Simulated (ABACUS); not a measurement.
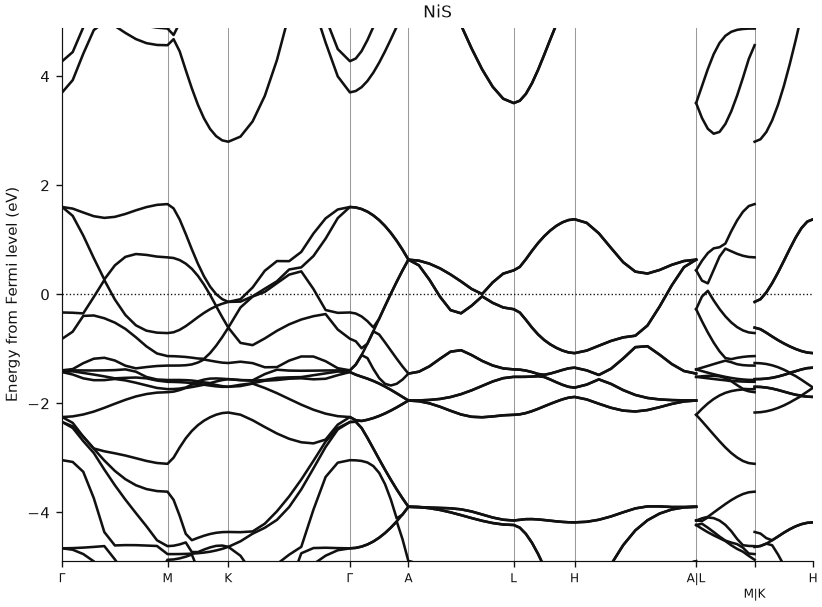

Band structure. Energies are counted from the Fermi level.

### What lattice type does the k path imply?

A hexagonal (primitive) lattice: the path Γ–M–K–Γ–A–L–H–A|L–M|K–H runs through the special points of its Brillouin zone.

System: NiAs-type NiS, space group P6_3/mmc, 4 atoms in the cell.

Space group P6_3/mmc (No. 194). a = 3.425 Å, b = 3.425 Å, c = 5.340 Å, α = 90.00°, β = 90.00°, γ = 120.00°
```
atom  site  symmetry       x       y       z
  Ni    2a      -3m.  0.0000  0.0000  0.5000
   S    2c      -6m2  0.6667  0.3333  0.7500
```

Method: LDA, PseudoDojo NC SR 0.4.1 LDA stringent, collinear spin, ferromagnetic start, no spin-orbit coupling, 1429 eV cutoff, Fermi-Dirac smearing of 0.05 eV (ABACUS 3.10.1).

### Is there a gap at the Fermi level?

A metal: bands cross the Fermi level along this path.

### Which levels at Γ lie nearest to the Fermi level?

At Γ the nearest levels lie 0.33 eV below and 1.60 eV above the Fermi level.

The density is read from an earlier self-consistent run, whose mesh may be coarse. Bands are joined in order of energy, so crossings between the computed points show as kinks or gaps.

The ABACUS run behind this (4 atoms in its input, one SCF iteration) took 48 s on 4 MPI ranks of Intel Xeon 6975P-C (Granite Rapids). The command was `OMP_NUM_THREADS=1 mpirun -np 4 abacus > log`. The host was shared, so the time is rough.
